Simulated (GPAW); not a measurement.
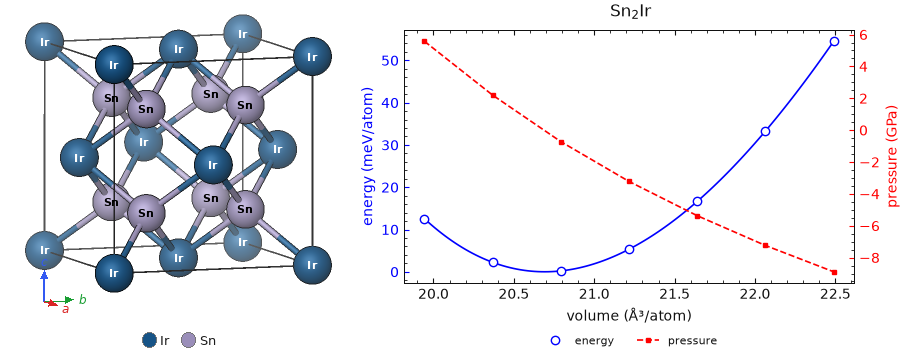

The picture above shows the energy and pressure against volume for Sn₂Ir, space group Fm-3m (No. 225). The conventional cell is drawn beside the plot.

The given structure:
```cif
data_structure
_symmetry_space_group_name_H-M 'P 1'
_symmetry_Int_Tables_number 1
_cell_length_a 4.4816
_cell_length_b 4.4816
_cell_length_c 4.4816
_cell_angle_alpha 60.000
_cell_angle_beta 60.000
_cell_angle_gamma 60.000
_cell_volume 63.65
loop_
_atom_site_label
_atom_site_type_symbol
_atom_site_fract_x
_atom_site_fract_y
_atom_site_fract_z
_atom_site_occupancy
Ir1 Ir 0.00000 0.00000 0.00000 1
Sn1 Sn 0.75000 0.75000 0.75000 1
Sn2 Sn 0.25000 0.25000 0.25000 1
```

Computed with GPAW 26.7.0: PAW DFT in plane waves, on a grid or in atomic orbitals, no spin polarisation; energies at scaled volumes of the given cell, shape and fractions fixed, counted from the fit's minimum, third-order Birch-Murnaghan fit. Level: LDA.

- k mesh: 7×7×7
- occupations: Fermi–Dirac
- smearing width: 0.05 eV
- potentials: GPAW PAW data sets (gpaw data 1.2.1)
- wave cutoff: 600 eV
- program settings: basis pw

Give the fitted equation-of-state parameters.

A third-order Birch–Murnaghan fit gives V0 = 20.69 Å³/atom, B0 = 136 GPa and B′ = 6.1.

How does the pressure vary with volume?

It falls from 5.58 GPa at volume 19.94 Å³/atom to −8.89 GPa at 22.49 Å³/atom, and changes sign near 20.69 Å³/atom.

Cost: the LDA equation of state behind this (3 atoms in its input) needed 3.2 min on one thread of Arm Neoverse V2. The host was shared with other jobs, which can slow a run.
